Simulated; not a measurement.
The system is AlRh (Pm-3m), space group Pm-3m.

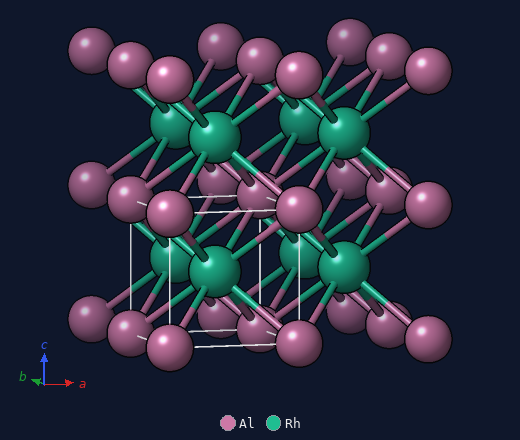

The structure (aluminium pink, rhodium teal). 2×2×2 cells are drawn. Some periodic images of atoms are drawn too.

It takes space group Pm-3m (No. 221, cubic). The conventional cell has a = 2.949 Å, b = 2.949 Å, c = 2.949 Å, α = 90.00°, β = 90.00°, γ = 90.00°. Nearest to Al lie 8 Rh at 2.55 Å. Nearest to Rh lie 8 Al at 2.55 Å. Farther neighbours are not listed.

```
Al Rh
1.0
     2.94866    0.00000    0.00000
     0.00000    2.94866    0.00000
     0.00000    0.00000    2.94866
Al Rh
1 1
Direct
  0.00000 0.00000 0.00000
  0.50000 0.50000 0.50000
```

Method: DFT LDA, scalar-relativistic, plane waves, PAW. Run with cutoff 420 eV, 12×12×12 k-mesh, 2×2×2 q-mesh, Methfessel-Paxton occupations, smearing width 0.15 eV. With no gap, or one that is small against the smearing, the frequencies hang on the k mesh and the smearing, most of all near Kohn anomalies.

Phonopy on the run's constants, 19x19x19 mesh, Gaussian sigma 3.2 cm-1. Interpolated from a 2×2×2 q mesh, rough between the solved points.

Question: Give the partial phonon density of states against wavenumber at this level of theory.

The top quarter of the spectrum is 90 % motion of Al, the lightest element. The most distinct maxima of the partial phonon density of states (Al) lie at 187, 290 and 341 cm⁻¹, the highest at 290 cm⁻¹.

The partial phonon density of states has structure finer than the step of the table below, so its rows give means over 25 cm⁻¹, whole bins alone (the curve runs from -10 to 444 cm⁻¹). Peaks (cm⁻¹: height): Al 186.9: 0.00601, 289.6: 0.0375, 340.9: 0.0360; Rh 152.6: 0.0361, 186.9: 0.0512.

Table of partial phonon density of states by wavenumber; means over each step; values in 1/cm⁻¹/cell:

| wavenumber (cm⁻¹) | Al | Rh |
| --- | --- | --- |
| 25 | 3.8e-5 | 1.5e-4 |
| 50 | 1.7e-4 | 7.4e-4 |
| 75 | 3.6e-4 | 0.00183 |
| 100 | 6.9e-4 | 0.00442 |
| 125 | 0.00114 | 0.0120 |
| 150 | 0.00167 | 0.0313 |
| 175 | 0.00379 | 0.0360 |
| 200 | 0.00217 | 0.0223 |
| 225 | 8.8e-5 | 0.00116 |
| 250 | 3.6e-4 | 2.8e-7 |
| 275 | 0.0176 | 6.1e-4 |
| 300 | 0.0282 | 0.00262 |
| 325 | 0.0253 | 0.00298 |
| 350 | 0.0248 | 0.00325 |
| 375 | 0.00897 | 5.7e-4 |
| 400 | 0.00402 | 8.9e-5 |
| 425 | 5.9e-4 | 2.1e-6 |

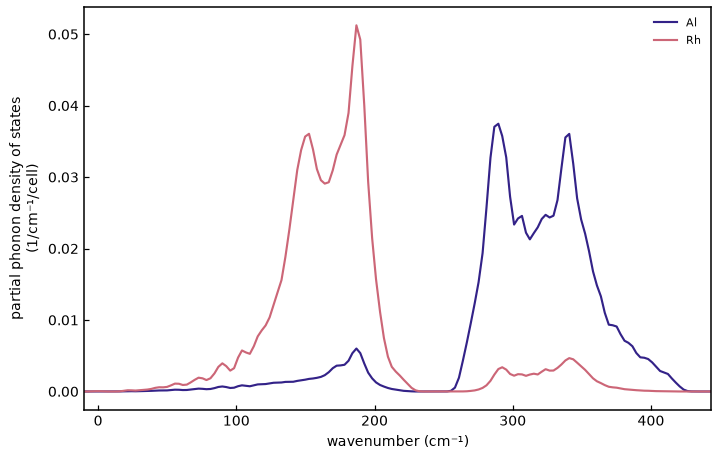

Partial phonon density of states against wavenumber.

Measured cost: 20 s on 4 threads of Arm Neoverse V2, shared host (DFPT phonons, LDA, AlRh, 2 atoms, k-mesh 12×12×12, cutoff 420 eV, q-mesh 2×2×2).

[Logs are printed without paths, hosts, clocks, repeated set-up lines and the standing remarks that a program may print on its own settings, such as how far it seeks lower states.]

[Hosts, paths, dates, database ids (printed as entryN), source tags and the programs' standing remarks are cut or masked in the printed files.]
